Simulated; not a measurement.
## Run report: TaV, single-point calculation

System: TaV (2 atoms in the cell).
Method: DFT, PBE, PAW with the program's default frozen-core files, scalar-relativistic, no spin polarisation.

The structure derives from a Materials Project entry. Its volume is 0.72 times that of the source entry. It belongs to a series of runs on one base structure; here: volume scaled by 0.72, no spin polarisation, PAW files.

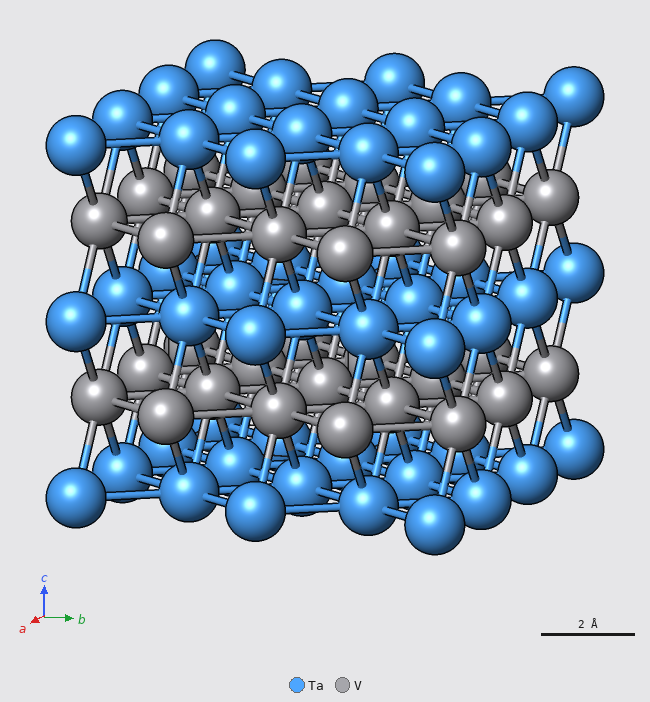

**Figure 1.** The structure (ball-and-stick view of the cell 2 times as large as that of the calculation, set on its symmetry axes, repeated 3 × 2 × 2, seen slightly off an axis). Near neighbours in the crystal (not all of them lie inside the picture): Ta has 4 Ta at 2.52 Å and 4 V at 2.42 Å; V has 4 Ta at 2.42 Å and 4 V at 2.52 Å.

The input:
```yaml
crystal:
  lattice:
    - [1.4400546013, -2.0684147678, 0.0]
    - [1.4400546013, 2.0684147678, 0.0]
    - [0.0, 0.0, 3.8910791584]
  atoms:
    - { symbol: Ta, position: [0.0, 0.0, 0.0] }
    - { symbol: V, position: [0.5, 0.5, 0.5] }
kpoints:
  mp_grid: { grid: [12, 12, 8] }
scf:
  occupations: { method: fermi_dirac, width: 0.08 }
  lower_state_search: "off"
hamiltonian:
  xc: pbe
  pseudopotentials: { kind: paw }
output:
  forces: true
  stress: true
  eigenvalues: true
  write_density: true
  write_potential: true
  elf: true
  volumetric_format: npy
```

Launch command:
```bash
dft run input.yaml --threads 1 --pin off --max-ram 3072MiB --backend cpu --events-out ev --progress --plain --runs-dir out
```

The program's output:
```
Engine: dft, aarch64-unknown-linux-gnu
Pseudopotentials: kind: paw
Pseudopotential: Ta, paw, valence charge 13, recommended cutoff 420 eV (normal), Ta.paw
Pseudopotential: V, paw, valence charge 13, recommended cutoff 420 eV (normal), V.paw
Functional definition: PBE
  parameter kappa = 0.804
  parameter beta = 0.06672455060314922
  exchange = pbe_x(kappa = kappa, mu = beta*pi^2/3)
  correlation = pbe_c(beta = beta)
Crystal: 2 atoms, lattice volume = 23.180 Å³
Basis set: ecut = 420 eV, 447 PW (Γ), exchange–correlation on 36×36×54 points (8 copies of the dense FFT grid, shifted against one another)
Bands: 17, of which v1, the nominal top of the filled ones, is band 13 counted from 1 (12 counted from 0)
Symmetry: 8 space group operations
Space group: Cmmm (ITA 65), of the structure as read, at distance tolerance 2.9e-5 Å
k-points: 215 of 1152
Non-local potential: Ta, projectors of the file, l = 0: 3, l = 1: 2, l = 2: 2, l = 3: 1
Non-local potential: V, projectors of the file, l = 0: 3, l = 1: 2, l = 2: 3, l = 3: 1
PAW form: soft (Blöchl's): semilocal exchange-correlation on the pseudo side does not see the compensation charge
PAW one-centre angular grid: Ta, 590 points (default); XC on 64 Gauss nodes
PAW one-centre angular grid: V, 590 points (default); XC on 64 Gauss nodes
Initial density: superposition of atomic densities (neutral atoms: chi_scale 0, normalization atom), corrected by the library's trained network
Initial wavefunctions: pseudopotential atomic-orbital guess
Functional: x = pbe(κ = 0.804, μ = 0.2195149727645171), c = pbe(β = 0.06672455060314922)
SCF iter   1: F=—  HF=-12842.180176 eV  |F-HF|=—  |Δ(HF+E_count)|=         —  Δρ=1.23e-2  dr2=3.49e-2  ethr=1.77e-3  ⟨swp⟩=5.1  Hψ=15893  notcnv=0
preconditioner: auto → none  [metal: Δε(μ)=0.005 eV  Ē_g=5.353 eV  σ=0.080 eV  W_gap=0.02  n_scr=6 (ndim 8)  ℏωp=24.4 eV  f_vac=0.000  D(μ)=2.10/eV (n_scr^D=22)  sad-step TF]
SCF iter   2: F=—  HF=-12842.176501 eV  |F-HF|=—  |Δ(HF+E_count)|=   3.68e-3  Δρ=8.77e-3  dr2=2.58e-2  ethr=1.34e-4  ⟨swp⟩=1.0  Hψ=5379  notcnv=0
SCF iter   3: F=—  HF=-12842.172539 eV  |F-HF|=—  |Δ(HF+E_count)|=   3.96e-3  Δρ=1.49e-3  dr2=3.61e-4  ethr=9.91e-5  ⟨swp⟩=2.1  Hψ=4327  notcnv=0
SCF iter   4: F=—  HF=-12842.172494 eV  |F-HF|=—  |Δ(HF+E_count)|=   4.50e-5  Δρ=5.56e-4  dr2=1.81e-4  ethr=1.39e-6  ⟨swp⟩=2.0  Hψ=6012  notcnv=0
SCF iter   5: F=—  HF=-12842.172455 eV  |F-HF|=—  |Δ(HF+E_count)|=   3.89e-5  Δρ=1.16e-4  dr2=1.61e-6  ethr=6.95e-7  ⟨swp⟩=2.2  Hψ=4822  notcnv=0
SCF iter   6: F=—  HF=-12842.172435 eV  |F-HF|=—  |Δ(HF+E_count)|=   2.04e-5  Δρ=9.28e-6  dr2=2.70e-8  ethr=3.85e-10  ⟨swp⟩=7.0  Hψ=22946  notcnv=0
SCF iter   7: F=-12842.172435 eV  HF=-12842.172435 eV  |F-HF|=8.37e-11  |Δ(HF+E_count)|=   3.39e-9  Δρ=1.13e-6  dr2=1.39e-10  ethr=1.04e-10  ⟨swp⟩=6.0  Hψ=19422  notcnv=0
the search or the solves at the SCF's close seem to have found levels that the self-consistency loop had missed (the run counts 1). By its estimate they hold under 1e-12 electrons; where the run keeps them, the occupations were computed again with them
SCF 1 converged in 7 iterations: F = -12842.172435 eV  dr2 = 1.39e-10
  greatest PAW one-centre occupation: 1.000 electrons in one spin orbital (limit 2), on the Ta atom at site 0 (counted from 0), in its partial waves of l = 0
SCF converged after 7 iterations
Free energy (F): -12842.172435 eV
Harris-Foulkes:  -12842.172435 eV  (|F-HF|=8.37e-11)
Internal energy: -12842.127642 eV  (E = F + TS)
E sigma→0 (E₀):  -12842.150038 eV
Entropy (-TS):   -0.044793 eV (-22.396 meV/atom)
Fermi energy:    24.967223 eV
--- Per-component energies (eV) ---
  E_band       = -56.606184
  E_kinetic    = 728.349745
  E_local      = -1078.966120  (includes V_loc(G=0)·N_el)
  E_nonlocal   = -22.215756
  E_hartree    = 507.651496
  E_xc         = -356.647940
  E_vxc        = -379.879753  (∫ρ·V_xc dr)
  E_paw        = -9515.392784  (= ΣΔE_a)
  E_vpaw       = -319.197623  (= ΣTr[D̂ρ^β])
  E_aug_tail   = 0.000416  (compensation charges beyond the density's cutoff)
  E_ewald      = -3104.906698
  E_smearing   = -0.044793  (= −TS)
  E_closure    = 0.000000  (closes the sum)
  Σ components = -12842.172435   (vs F -12842.172435, Δ=0.00e0)
--- Forces (eV/Å), atoms counted from 1 ---
  atom   1  Ta    -0.00000000     0.00000000     0.00000000
  atom   2  V      0.00000000     0.00000000     0.00000000
  max |Σ_I F_I| component: 3.94e-31 eV/Å
--- Stress (GPa, compression-positive) ---
      109.967974       0.000000       0.000000
        0.000000     110.849870       0.000000
        0.000000       0.000000     106.378594
  P = ⅓ Tr σ = 109.0655 GPa (1090.655 kbar)
--- Band table (eV; the first three rows and the last of 215) ---
  k-point 0: bands = ["-41.4866", "-38.3102", "-12.7492", "-11.8838", "-11.6168", "-7.9359", "-7.0857", "-6.6444", "16.8236", "19.5442", "22.4515", "24.6925", "25.3037", "25.7979", "27.6035", "28.0442", "29.2097"]
  k-point 1: bands = ["-41.4833", "-38.3155", "-12.7007", "-11.8793", "-11.6168", "-8.0094", "-7.0961", "-6.6442", "17.0513", "19.6784", "22.5472", "24.9110", "25.3453", "25.6360", "27.5747", "27.6371", "28.8916"]
  k-point 2: bands = ["-41.4750", "-38.3284", "-12.5775", "-11.8683", "-11.6167", "-8.1919", "-7.1212", "-6.6436", "17.6551", "20.0488", "22.8246", "25.2037", "25.4086", "25.5351", "26.7206", "27.5064", "28.0252"]
  k-point 214: bands = ["-40.9895", "-38.0964", "-12.6822", "-12.2641", "-12.1813", "-9.7033", "-8.3365", "-7.8242", "19.9153", "21.3416", "22.2954", "23.2107", "25.6639", "26.3207", "26.4203", "28.4010", "29.4004"]
```

File rho_z.tsv:
```
# z_ang	rho[e/angstrom^3]
# format = dft-planar-average/11
# lattice	1.440054601	-2.068414768	0.000000000
# lattice	1.440054601	2.068414768	0.000000000
# lattice	0.000000000	0.000000000	3.891079158
# sites	2
# site	73	0.000000000	0.000000000	0.000000000
# site	23	1.440054601	0.000000000	1.945539579
0.000000	1.617255e0
0.144114	1.582860e0
0.288228	1.459221e0
0.432342	1.229548e0
0.576456	9.387780e-1
0.720570	6.749893e-1
0.864684	5.036155e-1
1.008798	4.365234e-1
1.152912	4.609104e-1
1.297026	6.072567e-1
1.441140	9.265131e-1
1.585254	1.400753e0
1.729369	1.896582e0
1.873483	2.216074e0
2.017597	2.216074e0
2.161711	1.896582e0
2.305825	1.400753e0
2.449939	9.265131e-1
2.594053	6.072567e-1
2.738167	4.609104e-1
2.882281	4.365234e-1
3.026395	5.036155e-1
3.170509	6.749893e-1
3.314623	9.387780e-1
3.458737	1.229548e0
3.602851	1.459221e0
3.746965	1.582860e0
```

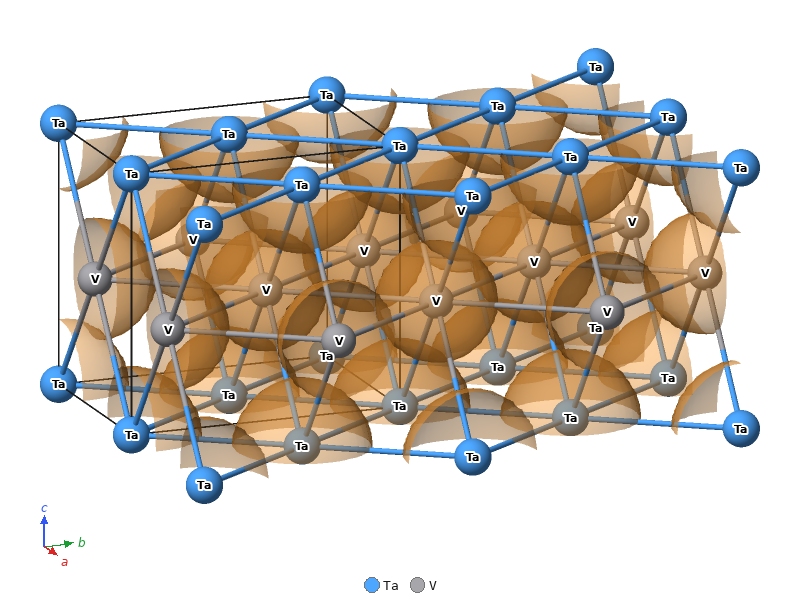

**Figure 2.** Isosurface of the valence charge density (pseudo) at 0.8 e/Å³ (orange), seen slightly off an axis. Sticks mark near contacts. The outline is the cell set on symmetry axes. At this value the density breaks into separate islands; it holds about 70 % of the electrons treated as valence (semicore included). It is pinched off along the Ta–V (2.42 Å), Ta–Ta (2.52 Å) and V–V (2.52 Å) contacts. On the grid the lowest density along these lines, outside the cores, is 0.49 e/Å³ (Ta–V, 2.42 Å), 0.5 e/Å³ (Ta–Ta, 2.52 Å) and 0.34 e/Å³ (V–V, 2.52 Å). Core electrons are frozen (PAW), so the fields are smoothed inside the atomic spheres.

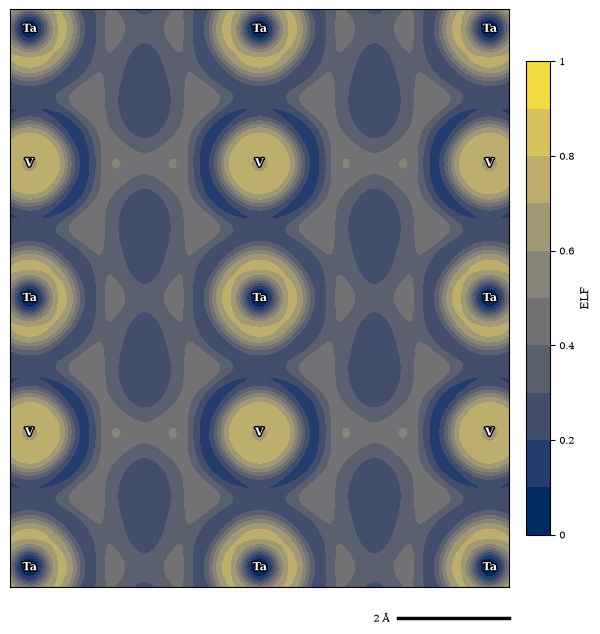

**Figure 3.** Electron localisation function on the (101) plane of the conventional cell. Atoms in the plane: Ta and V. Ta–V (2.42 Å): the ELF is about 0.25 at the midpoint; no shared electron pair. The strong features right at Ta and V lie inside the PAW spheres (semicore, d or f shells) and say nothing about bonding.

Key numbers:

- outcome: converged
- space group (tolerance 0.01 Å): Cmmm (65)
- electrons treated: 26
- free energy: −12842.1724 eV
- Fermi energy: 24.967 eV
- pressure: 109.07 GPa
- largest force (length of the vector): under 0.001 eV/Å
- hardware: 1 thread of Arm Neoverse V1, 24 GiB of memory available, shared host
- wall time: 7.1 s
- peak memory: 0.37 GiB

Notes:

The run has no spin polarisation, so a magnetic state may lie lower. Spin–orbit coupling is left out, which matters for Ta. The cell is under a pressure of 109 GPa at this level, so it is not at its equilibrium volume.
